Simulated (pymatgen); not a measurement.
# Site occupancy in a powder pattern: Cs for Li in LiMg

LiMg (space group P6̄m2, No. 187), a = 3.108 Å and c = 5.025 Å (computed by DFT). Kinematic patterns for neutrons of 2.0775 Å, with 40 % of the Li atoms replaced at random by Cs. Each pattern is scaled to its strongest line.

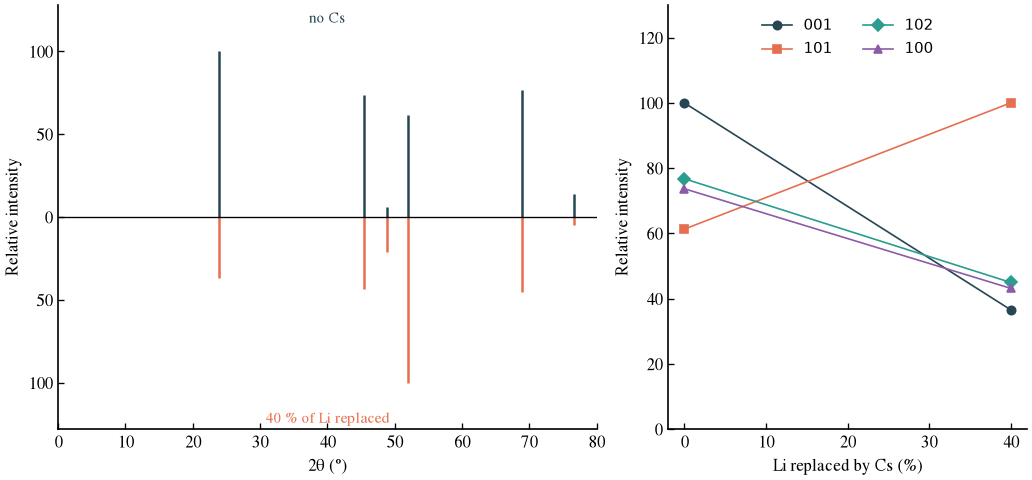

(001) at 23.86° changes most, from 100 % of the strongest line to 37 %. For neutrons Li has a scattering length of −1.9 fm and Cs one of 5.4 fm, so the site's average goes to 1.0 fm. The cell was kept fixed, so the lines stay where they are; in a real solid solution the lattice constants would change too and shift them. The run says nothing on whether this crystal structure is the stable one.

Run times and hardware (pymatgen, neutron powder pattern, LiMg): 2 runs, 1.7 to 2 s each, on 1 thread of AMD EPYC 9R14 (Zen 4), shared host.
